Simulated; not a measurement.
# Ge₃H (doublet): relaxing a cheap start

Where does this start of Ge₃H (doublet) end when it is relaxed?

Method: UKS PBE0/def2-TZVP; program: unnamed code, Gaussian basis.

### Step 1. The starting structure

4 atoms, charge 0, spin multiplicity 2.

Atoms are counted from 1 here; the program's logs count them from 0.

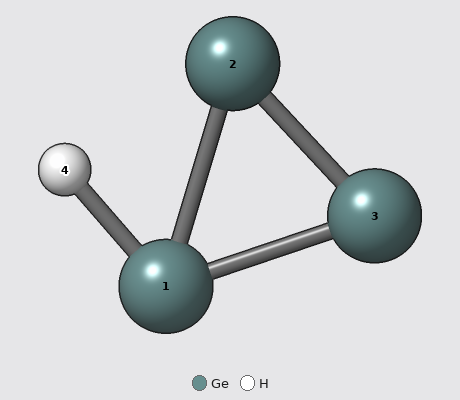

The starting geometry (germanium teal, hydrogen white); atoms are numbered from 1 in the order of the file.

The start was built by rule and, where that kept it together, relaxed with GFN2-xTB. Sticks and bond lists go by distance. No spin-orbit coupling is included. 

### Step 2. The run

File in.yaml:

```yaml
crystal:
  periodic: [false, false, false]
  atoms:
    - {symbol: Ge, position_ang: [-1.368539, -0.598130, -0.063946]}
    - {symbol: Ge, position_ang: [0.310857, 1.385609, 0.105900]}
    - {symbol: Ge, position_ang: [1.083835, -0.801994, -0.042630]}
    - {symbol: H, position_ang: [-1.884709, 1.046051, 0.048645]}
basis:
  gaussian: {orbitals: def2-TZVP}
magnetization: {spin_polarized: true, initial_magnetization: 1}
hamiltonian: {xc: pbe0}
relax: {f_tol: 0.004, max_steps: 80}
```

Launch:

```console
> dft run in.yaml --threads 1 --pin off --events-out ev --progress --plain --max-ram 2176MiB
```

The program printed, cut to the lines that bear on the results:

```text
Functional definition: PBE0
  name "PBE0"
  cite "Adamo & Barone, J. Chem. Phys. 110, 6158 (1999) doi:10.1063/1.478522"
  cite "Perdew, Burke & Ernzerhof, Phys. Rev. Lett. 77, 3865 (1996) doi:10.1103/PhysRevLett.77.3865"
  parent pbe
[...]
1058 factors; integrals over basis functions are off by at most 2.6e-4 eV
[...]
mean field -169548.68420389 eV, -6230.7992202671 hartree, gradient 1.9e-6 eV, S^2 0.759575; 6 other end points of the search recorded, 0 dependent functions left out
[...]
reference -169548.68422418 eV, -6230.7992210128 hartree; 49, 48 occupied and 101, 102 virtual orbitals, 1058 factors
relax step   1: F+E_penalty+E_count = -169548.68420389 eV  Δ(F+E_penalty+E_count) = +0.000e0 eV  max|allowed force component| = 7.299e-1 eV/Å  Δτ_max = 0.0000 Å  (115 SCF iters, accepted)
[...]
relax step   5: F+E_penalty+E_count = -169548.91611239 eV  Δ(F+E_penalty+E_count) = -2.768e-3 eV  max|allowed force component| = 2.490e-2 eV/Å  Δτ_max = 0.0218 Å  (50 SCF iters, accepted)
[...]
relax step   6: F+E_penalty+E_count = -169548.91616082 eV  Δ(F+E_penalty+E_count) = -4.843e-5 eV  max|allowed force component| = 3.394e-3 eV/Å  Δτ_max = 0.0022 Å  (41 SCF iters, accepted)
1058 factors; integrals over basis functions are off by at most 6.8e-4 eV
[...]
mean field -169548.91616082 eV, -6230.8077445271 hartree, gradient 1.3e-5 eV, S^2 0.758045; 3 other end points of the search recorded, 0 dependent functions left out
[...]
reference -169548.91618101 eV, -6230.8077452691 hartree; 49, 48 occupied and 101, 102 virtual orbitals, 1058 factors
Total energy: -169548.91618101 eV, -6230.8077452691 hartree
Atom 0 at    -1.389408    -0.648704    -0.067952 Å, force    -0.002938    -0.001017    -0.000118 eV/Å
Atom 1 at     0.095168     1.424609     0.105566 Å, force    -0.000027     0.003394     0.000248 eV/Å
Atom 2 at     1.050753    -0.822393    -0.044610 Å, force     0.002887    -0.002250    -0.000122 eV/Å
Atom 3 at    -1.615069     1.078024     0.054965 Å, force     0.000078    -0.000127    -0.000008 eV/Å
Dipole moment:    -0.054153     0.038591     0.002022 e Å
```

Run time: 2.7 min. Hardware: 1 thread of Arm Neoverse V2, shared host; peak memory 0.53 GiB.

The steps of the relaxation:

```csv
step,energy from step 1 (eV),largest force component (eV/Å)
1,0.0000,0.7299
2,-0.1683,0.4818
3,-0.1945,0.8085
4,-0.2291,0.1345
5,-0.2319,0.0249
6,-0.2320,0.0034
```

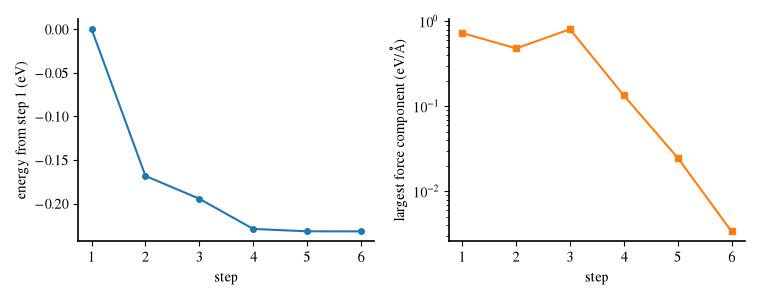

Energy and largest force along the relaxation.

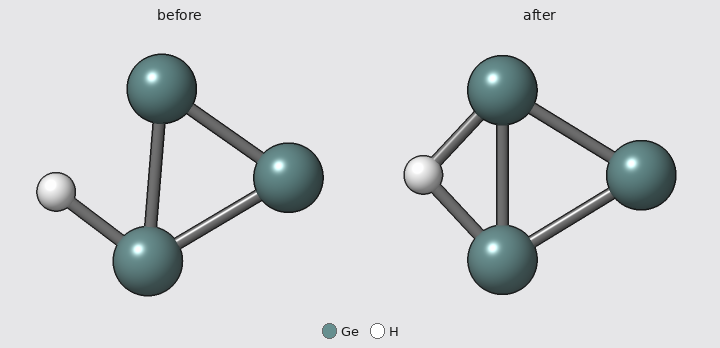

Before and after, at one scale.

Distances of close pairs at the start and the end, largest changes first:

```csv
bond,before (Å),after (Å),change (Å)
Ge2–H4,2.222,1.746,-0.477
Ge2–Ge3,2.325,2.446,+0.121
Ge1–Ge2,2.605,2.556,-0.049
Ge1–H4,1.727,1.746,+0.019
Ge1–Ge3,2.461,2.446,-0.014
```

Mulliken charges at the end point, from the report:

```csv
atom,value (e)
Ge1,-0.01
Ge2,-0.01
Ge3,-0.02
H4,0.05
```

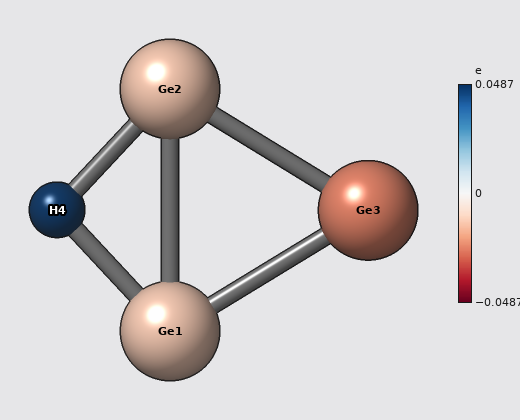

Mulliken charges at the end point, from the report, as colours on the atoms.

At the end: Bond lengths: Ge1–Ge2 2.556 Å, Ge1–Ge3 2.446 Å, Ge1–H4 1.746 Å, Ge2–Ge3 2.446 Å, Ge2–H4 1.746 Å. Angles: Ge2–Ge1–Ge3 58.5°, Ge2–Ge1–H4 42.9°, Ge3–Ge1–H4 101.4°, Ge1–Ge2–Ge3 58.5°, Ge1–Ge2–H4 42.9°, Ge3–Ge2–H4 101.5°, Ge1–Ge3–Ge2 63.0°, Ge1–H4–Ge2 94.1°.

### Step 3. Outcome

| quantity | value |
| --- | --- |
| steps | 6 |
| energy gained | 0.232 eV |
| shift from the start (rms) | 0.178 Å |
| total energy | -169548.9162 eV |
| dipole moment | 0.32 D |
| ⟨S²⟩ | 0.758 |

What this shows: By distance, Ge2–H4 formed. Ge2–H4 went from 2.222 to 1.746 Å. No vibrations were run, so this is a stationary point, not a proven minimum, and this spin need not be the ground state's.
